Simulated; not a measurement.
# SrTa3: geometry relaxation (part 1 of 2)

System: SrTa3 (8 atoms in the cell).
Method: DFT PBE, scalar-relativistic, plane waves, PAW, no spin polarisation.

The structure was made by a generator, so it may or may not be a known phase.

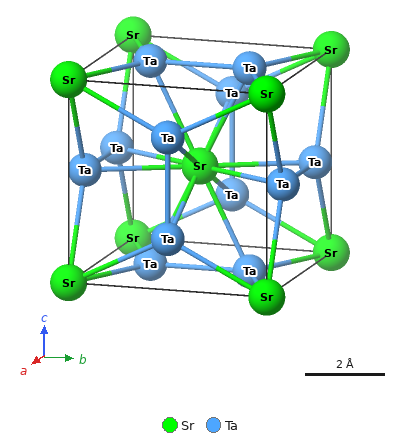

Fig. 1: The structure as given in the input (ball-and-stick view of the cell of the calculation, seen slightly off an axis). An atom can appear more than once, as a periodic image. Near neighbours in the periodic cell (some may lie outside the picture): Sr has 12 Ta at 2.97 Å; Ta has 4 Sr at 2.97 Å and 2 Ta at 2.66 Å.

## The input
```yaml
crystal:
  lattice:
    - [5.31498806, 0.0, 0.0]
    - [0.0, 5.31498806, 0.0]
    - [0.0, 0.0, 5.31498806]
  atoms:
    - { symbol: Sr, position: [0.5, 0.5, 0.5] }
    - { symbol: Sr, position: [0.0, 0.0, 0.0] }
    - { symbol: Ta, position: [0.0, 0.5, 0.75] }
    - { symbol: Ta, position: [0.5, 0.25, 0.0] }
    - { symbol: Ta, position: [0.75, 0.0, 0.5] }
    - { symbol: Ta, position: [0.0, 0.5, 0.25] }
    - { symbol: Ta, position: [0.5, 0.75, 0.0] }
    - { symbol: Ta, position: [0.25, 0.0, 0.5] }
basis:
  ecutwfc: 420
kpoints:
  mp_grid: { grid: [4, 4, 4] }
hamiltonian:
  xc: pbe
scf:
  occupations: { method: gaussian, width: 0.1 }
  lower_state_search: "off"
output:
  forces: true
  stress: true
  eigenvalues: true
relax:
  adjacent_minimum: "off"
  f_tol: 0.04
  max_steps: 70
  cell: { stress_tol: 0.4 }
```

Launched with:
```bash
dft run input.yaml --threads 1 --pin off --max-ram 2560MiB --backend cpu --events-out ev --progress --plain --runs-dir out
```

## Log
```
Engine: dft, x86_64-unknown-linux-gnu
Pseudopotentials: kind: paw
Pseudopotential: Sr, paw, valence charge 10, recommended cutoff 420 eV (normal), Sr.paw
Pseudopotential: Ta, paw, valence charge 13, recommended cutoff 420 eV (normal), Ta.paw
Functional definition: PBE
  parameter kappa = 0.804
  parameter beta = 0.06672455060314922
  exchange = pbe_x(kappa = kappa, mu = beta*pi^2/3)
  correlation = pbe_c(beta = beta)
Crystal: 8 atoms, lattice volume = 150.144 Å³
Basis set: ecut = 420 eV, 2945 PW (Γ), exchange–correlation on 72×72×72 points (8 copies of the dense FFT grid, shifted against one another)
Bands: 59, of which v1, the nominal top of the filled ones, is band 49 counted from 1 (48 counted from 0)
Symmetry: 48 space group operations
Space group: Pm-3n (ITA 223), of the structure as read, at distance tolerance 5.3e-5 Å
k-points: 10 of 64
Non-local potential: Sr, projectors of the file, l = 0: 3, l = 1: 2, l = 2: 2
Non-local potential: Ta, projectors of the file, l = 0: 3, l = 1: 2, l = 2: 2, l = 3: 1
PAW form: soft (Blöchl's): semilocal exchange-correlation on the pseudo side does not see the compensation charge
PAW one-centre angular grid: Sr, 110 points (default); XC on 64 Gauss nodes
PAW one-centre angular grid: Ta, 590 points (default); XC on 64 Gauss nodes
Initial density: superposition of atomic densities (neutral atoms: chi_scale 0, normalization atom), corrected by the library's trained network
Initial wavefunctions: pseudopotential atomic-orbital guess
Functional: x = pbe(κ = 0.804, μ = 0.2195149727645171), c = pbe(β = 0.06672455060314922)
SCF iter   1: F=—  HF=-66671.766918 eV  |F-HF|=—  |Δ(HF+E_count)|=         —  Δρ=7.35e-3  dr2=9.12e-2  ethr=1.77e-3  ⟨swp⟩=6.6  Hψ=2573  notcnv=0
preconditioner: auto → Kerker (q_TF=auto, 2.541 Å⁻¹)  [metal: Δε(μ)=0.094 eV  Ē_g=7.238 eV  σ=0.100 eV  W_gap=0.43  n_scr=32 (ndim 8)  ℏωp=20.6 eV  f_vac=0.000  D(μ)=8.43/eV (n_scr^D=80)]
SCF iter   2: F=—  HF=-66671.752865 eV  |F-HF|=—  |Δ(HF+E_count)|=   1.41e-2  Δρ=4.48e-3  dr2=3.61e-2  ethr=9.31e-5  ⟨swp⟩=1.6  Hψ=705  notcnv=0
SCF iter   3: F=—  HF=-66671.744228 eV  |F-HF|=—  |Δ(HF+E_count)|=   8.64e-3  Δρ=6.04e-4  dr2=4.23e-4  ethr=3.68e-5  ⟨swp⟩=2.0  Hψ=734  notcnv=0
SCF iter   4: F=—  HF=-66671.744184 eV  |F-HF|=—  |Δ(HF+E_count)|=   4.38e-5  Δρ=1.57e-4  dr2=5.24e-5  ethr=4.31e-7  ⟨swp⟩=3.1  Hψ=1146  notcnv=0
SCF iter   5: F=—  HF=-66671.744237 eV  |F-HF|=—  |Δ(HF+E_count)|=   5.26e-5  Δρ=2.45e-5  dr2=5.11e-7  ethr=5.34e-8  ⟨swp⟩=2.0  Hψ=739  notcnv=0
SCF iter   6: F=-66671.744237 eV  HF=-66671.744237 eV  |F-HF|=4.35e-9  |Δ(HF+E_count)|=   1.29e-7  Δρ=3.29e-6  dr2=1.35e-8  ethr=1.02e-10  ⟨swp⟩=10.6  Hψ=2803  notcnv=0
SCF 1 converged in 6 iterations: F = -66671.744237 eV  dr2 = 1.35e-8
  greatest PAW one-centre occupation: 0.999 electrons in one spin orbital (limit 2), on the Ta atom at site 6 (counted from 0), in its partial waves of l = 0
relax step   1: F+E_penalty+E_count = -66671.74423724 eV  Δ(F+E_penalty+E_count) = +0.000e0 eV  max|allowed force component| = 1.561e-17 eV/Å  Δτ_max = 0.0000 Å  P = +15.590 GPa  Ω = 150.144 Å³  (6 SCF iters, dr2 threshold 1.00e-7 eV, accepted)
Crystal: 8 atoms, lattice volume = 173.190 Å³
Basis set: ecut = 420 eV, 3407 PW (Γ), exchange–correlation on 72×72×72 points (8 copies of the dense FFT grid, shifted against one another)
Initial density: handed on by an earlier stage of this run
Initial wavefunctions: those handed on with the density
iter 1 solved again at ethr=7.16e-5 eV; its pass at ethr=3.10e-3 eV (dr2=7.02e-2 eV) is discarded
SCF iter   1: F=—  HF=-66672.552892 eV  |F-HF|=—  |Δ(HF+E_count)|=         —  Δρ=6.45e-3  dr2=6.95e-2  ethr=7.16e-5  ⟨swp⟩=1.0  Hψ=3201  notcnv=0
preconditioner: auto → Kerker (q_TF=auto, 2.481 Å⁻¹)  [metal: Δε(μ)=0.039 eV  Ē_g=6.830 eV  σ=0.100 eV  W_gap=0.21  n_scr=32 (ndim 8)  ℏωp=19.1 eV  f_vac=0.000  D(μ)=13.87/eV (n_scr^D=170)]
SCF iter   2: F=—  HF=-66672.543733 eV  |F-HF|=—  |Δ(HF+E_count)|=   9.16e-3  Δρ=3.55e-3  dr2=2.34e-2  ethr=7.09e-5  ⟨swp⟩=1.1  Hψ=591  notcnv=0
SCF iter   3: F=—  HF=-66672.537293 eV  |F-HF|=—  |Δ(HF+E_count)|=   6.44e-3  Δρ=4.80e-4  dr2=3.20e-4  ethr=2.39e-5  ⟨swp⟩=2.0  Hψ=851  notcnv=0
SCF iter   4: F=—  HF=-66672.536909 eV  |F-HF|=—  |Δ(HF+E_count)|=   3.84e-4  Δρ=8.87e-5  dr2=7.48e-6  ethr=3.26e-7  ⟨swp⟩=2.0  Hψ=878  notcnv=0
iter 5 did not close the SCF: its close was put off for the readings that it lacked (scf_convergence_deferred on its scf_iter line)
SCF iter   5: F=-66672.536911 eV  HF=-66672.536911 eV  |F-HF|=9.09e-8  |Δ(HF+E_count)|=   1.79e-6  Δρ=1.65e-5  dr2=4.46e-7  ethr=7.64e-9  ⟨swp⟩=2.1  Hψ=853  notcnv=0
SCF iter   6: F=-66672.536911 eV  HF=-66672.536911 eV  |F-HF|=1.28e-9  |Δ(HF+E_count)|=   3.68e-9  Δρ=3.61e-6  dr2=1.35e-8  ethr=4.55e-10  ⟨swp⟩=5.7  Hψ=2721  notcnv=0
SCF 2 converged in 6 iterations: F = -66672.536911 eV  dr2 = 1.35e-8
  greatest PAW one-centre occupation: 0.999 electrons in one spin orbital (limit 2), on the Ta atom at site 7 (counted from 0), in its partial waves of l = 0
relax step   2: F+E_penalty+E_count = -66672.53691061 eV  Δ(F+E_penalty+E_count) = -7.927e-1 eV  max|allowed force component| = 1.850e-17 eV/Å  Δτ_max = 0.0000 Å  P = -2.259 GPa  Ω = 173.190 Å³  energy of the carried Pulay correction = -5.417e-3 eV  (6 SCF iters, dr2 threshold 8.00e-7 eV, accepted)
Crystal: 8 atoms, lattice volume = 169.891 Å³
Basis set: ecut = 420 eV, 3287 PW (Γ), exchange–correlation on 72×72×72 points (8 copies of the dense FFT grid, shifted against one another)
iter 1 solved again at ethr=7.97e-7 eV; its pass at ethr=3.10e-3 eV (dr2=7.81e-4 eV) is discarded
SCF iter   1: F=—  HF=-66672.566177 eV  |F-HF|=—  |Δ(HF+E_count)|=         —  Δρ=7.60e-4  dr2=7.01e-4  ethr=7.97e-7  ⟨swp⟩=2.1  Hψ=3118  notcnv=0
preconditioner: auto → Kerker (q_TF=auto, 2.489 Å⁻¹)  [metal: Δε(μ)=0.046 eV  Ē_g=6.800 eV  σ=0.100 eV  W_gap=0.25  n_scr=32 (ndim 8)  ℏωp=19.3 eV  f_vac=0.000  D(μ)=13.34/eV (n_scr^D=170)]
SCF iter   2: F=—  HF=-66672.565769 eV  |F-HF|=—  |Δ(HF+E_count)|=   4.07e-4  Δρ=4.16e-4  dr2=2.28e-4  ethr=7.15e-7  ⟨swp⟩=1.1  Hψ=591  notcnv=0
SCF iter   3: F=—  HF=-66672.565722 eV  |F-HF|=—  |Δ(HF+E_count)|=   4.75e-5  Δρ=5.03e-5  dr2=3.86e-6  ethr=2.33e-7  ⟨swp⟩=2.0  Hψ=841  notcnv=0
iter 4 did not close the SCF: its close was put off for the readings that it lacked (scf_convergence_deferred on its scf_iter line)
SCF iter   4: F=-66672.565722 eV  HF=-66672.565722 eV  |F-HF|=4.87e-8  |Δ(HF+E_count)|=   2.05e-7  Δρ=1.33e-5  dr2=1.67e-7  ethr=3.93e-9  ⟨swp⟩=2.0  Hψ=862  notcnv=0
iter 5 did not close the SCF: its close was put off for the readings that it lacked (scf_convergence_deferred on its scf_iter line)
SCF iter   5: F=-66672.565722 eV  HF=-66672.565722 eV  |F-HF|=8.00e-10  |Δ(HF+E_count)|=   1.52e-8  Δρ=1.98e-6  dr2=6.15e-9  ethr=1.70e-10  ⟨swp⟩=2.0  Hψ=793  notcnv=0
SCF iter   6: F=-66672.565722 eV  HF=-66672.565722 eV  |F-HF|=4.37e-11  |Δ(HF+E_count)|=  5.53e-10  Δρ=4.12e-7  dr2=2.04e-10  ethr=6.27e-12  ⟨swp⟩=2.8  Hψ=1788  notcnv=0
SCF 3 converged in 6 iterations: F = -66672.565722 eV  dr2 = 2.04e-10
relax step   3: F+E_penalty+E_count = -66672.56572210 eV  Δ(F+E_penalty+E_count) = -2.881e-2 eV  max|allowed force component| = 2.085e-17 eV/Å  Δτ_max = 0.0000 Å  P = -0.442 GPa  Ω = 169.891 Å³  energy of the carried Pulay correction = -4.689e-3 eV  (6 SCF iters, dr2 threshold 8.00e-7 eV, accepted)
Crystal: 8 atoms, lattice volume = 169.108 Å³
iter 1 solved again at ethr=5.80e-8 eV; its pass at ethr=3.10e-3 eV (dr2=5.69e-5 eV) is discarded
SCF iter   1: F=—  HF=-66672.567281 eV  |F-HF|=—  |Δ(HF+E_count)|=         —  Δρ=1.90e-4  dr2=4.60e-5  ethr=5.80e-8  ⟨swp⟩=3.0  Hψ=2867  notcnv=0
preconditioner: auto → Kerker (q_TF=auto, 2.491 Å⁻¹)  [metal: Δε(μ)=0.058 eV  Ē_g=6.816 eV  σ=0.100 eV  W_gap=0.31  n_scr=32 (ndim 8)  ℏωp=19.4 eV  f_vac=0.000  D(μ)=13.12/eV (n_scr^D=146)]
SCF iter   2: F=—  HF=-66672.566948 eV  |F-HF|=—  |Δ(HF+E_count)|=   3.33e-4  Δρ=1.05e-4  dr2=1.54e-5  ethr=4.70e-8  ⟨swp⟩=1.1  Hψ=591  notcnv=0
iter 3 did not close the SCF: its close was put off for the readings that it lacked (scf_convergence_deferred on its scf_iter line)
SCF iter   3: F=-66672.566944 eV  HF=-66672.566944 eV  |F-HF|=2.47e-8  |Δ(HF+E_count)|=   3.40e-6  Δρ=1.29e-5  dr2=2.23e-7  ethr=1.57e-8  ⟨swp⟩=2.0  Hψ=847  notcnv=0
iter 4 did not close the SCF: its close was put off for the readings that it lacked (scf_convergence_deferred on its scf_iter line)
SCF iter   4: F=-66672.566944 eV  HF=-66672.566944 eV  |F-HF|=7.42e-10  |Δ(HF+E_count)|=   2.75e-8  Δρ=2.75e-6  dr2=7.67e-9  ethr=2.27e-10  ⟨swp⟩=2.0  Hψ=873  notcnv=0
iter 5 did not close the SCF: its close was put off for the readings that it lacked (scf_convergence_deferred on its scf_iter line)
SCF iter   5: F=-66672.566944 eV  HF=-66672.566944 eV  |F-HF|=2.91e-11  |Δ(HF+E_count)|=  3.06e-10  Δρ=5.93e-7  dr2=4.61e-10  ethr=7.83e-12  ⟨swp⟩=2.0  Hψ=762  notcnv=0
SCF iter   6: F=-66672.566944 eV  HF=-66672.566944 eV  |F-HF|=2.91e-11  |Δ(HF+E_count)|=  5.82e-11  Δρ=9.87e-8  dr2=1.24e-11  ethr=1.00e-12  ⟨swp⟩=2.0  Hψ=1663  notcnv=0
SCF 4 converged in 6 iterations: F = -66672.566944 eV  dr2 = 1.24e-11
relax step   4: F+E_penalty+E_count = -66672.56694447 eV  Δ(F+E_penalty+E_count) = -1.222e-3 eV  max|allowed force component| = 3.242e-17 eV/Å  Δτ_max = 0.0000 Å  P = +0.014 GPa  Ω = 169.108 Å³  energy of the carried Pulay correction = -4.514e-3 eV  (6 SCF iters, dr2 threshold 4.87e-7 eV, accepted)
Basis set: ecut = 420 eV, 3287 PW (Γ), exchange–correlation on 80×80×80 points (8 copies of the dense FFT grid, shifted against one another)
Initial wavefunctions: pseudopotential atomic-orbital guess (no wavefunctions were taken with the density)
iter 1 solved again at ethr=2.74e-7 eV; its pass at ethr=3.10e-3 eV (dr2=2.69e-4 eV) is discarded
SCF iter   1: F=—  HF=-66672.572380 eV  |F-HF|=—  |Δ(HF+E_count)|=         —  Δρ=5.63e-4  dr2=1.98e-5  ethr=2.74e-7  ⟨swp⟩=3.4  Hψ=4020  notcnv=0
preconditioner: auto → Kerker (q_TF=auto, 2.491 Å⁻¹)  [metal: Δε(μ)=0.057 eV  Ē_g=6.817 eV  σ=0.100 eV  W_gap=0.31  n_scr=32 (ndim 8)  ℏωp=19.4 eV  f_vac=0.000  D(μ)=13.12/eV (n_scr^D=146)]
SCF iter   2: F=—  HF=-66672.573204 eV  |F-HF|=—  |Δ(HF+E_count)|=   8.23e-4  Δρ=2.87e-4  dr2=5.25e-6  ethr=2.02e-8  ⟨swp⟩=1.7  Hψ=648  notcnv=0
SCF iter   3: F=—  HF=-66672.573489 eV  |F-HF|=—  |Δ(HF+E_count)|=   2.85e-4  Δρ=3.45e-6  dr2=4.49e-9  ethr=5.22e-12  ⟨swp⟩=7.2  Hψ=3244  notcnv=0
iter 4 did not close the SCF: its close was put off for the readings that it lacked (scf_convergence_deferred on its scf_iter line)
SCF iter   4: F=-66672.573489 eV  HF=-66672.573489 eV  |F-HF|=4.13e-9  |Δ(HF+E_count)|=  9.17e-10  Δρ=1.25e-6  dr2=4.51e-10  ethr=4.58e-12  ⟨swp⟩=2.1  Hψ=767  notcnv=0
iter 5 did not close the SCF: its close was put off for the readings that it lacked (scf_convergence_deferred on its scf_iter line)
SCF iter   5: F=-66672.573489 eV  HF=-66672.573489 eV  |F-HF|=0.00e0  |Δ(HF+E_count)|=   4.18e-9  Δρ=1.39e-7  dr2=3.26e-11  ethr=1.00e-12  ⟨swp⟩=1.0  Hψ=590  notcnv=0
SCF iter   6: F=-66672.573489 eV  HF=-66672.573489 eV  |F-HF|=7.28e-11  |Δ(HF+E_count)|=  4.37e-11  Δρ=2.14e-8  dr2=5.56e-13  ethr=1.00e-12  ⟨swp⟩=2.0  Hψ=1346  notcnv=0
SCF 5 converged in 6 iterations: F = -66672.573489 eV  dr2 = 5.56e-13
relax step   5: F+E_penalty+E_count = -66672.57348852 eV  Δ(F+E_penalty+E_count) = -6.544e-3 eV  max|allowed force component| = 2.183e-17 eV/Å  Δτ_max = 0.0000 Å  P = +0.048 GPa  Ω = 169.108 Å³  stress off target by 4.76e-2 GPa  SCF on the basis re-selected at this cell (its energy is not comparable with the rows above)  (6 SCF iters)
```

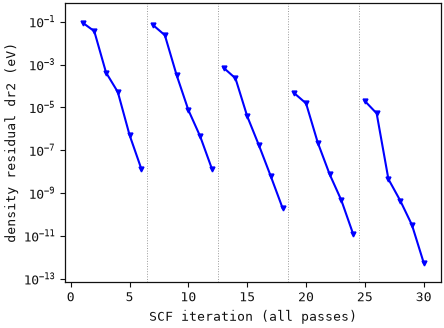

Fig. 2: Convergence of the self-consistent field: density residual dr2 against the SCF iteration. The dotted lines part the SCF passes of the relaxation: geometry steps, rejected trials and re-solves on a re-selected basis. The 5 passes take 6 iterations each, 30 in all.

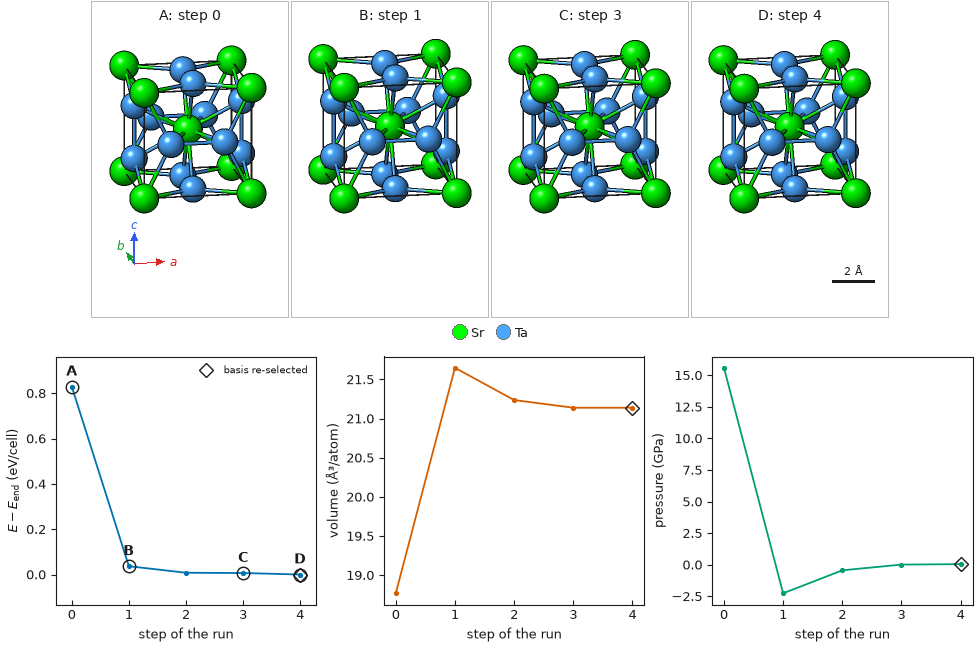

Fig. 3: Frames of the relaxation (ball-and-stick view of the cell of the calculation, seen slightly off an axis) above the curves, on which the letters mark them (the first geometry is step 0 here and step 1 in the log).

Run time: the PBE cell relaxation behind this (8 atoms in its input) needed 15 s of wall time on one thread of AMD EPYC 9R14 (Zen 4), with a peak memory of 0.5 GiB. The host was shared with other jobs. The program was a development build.
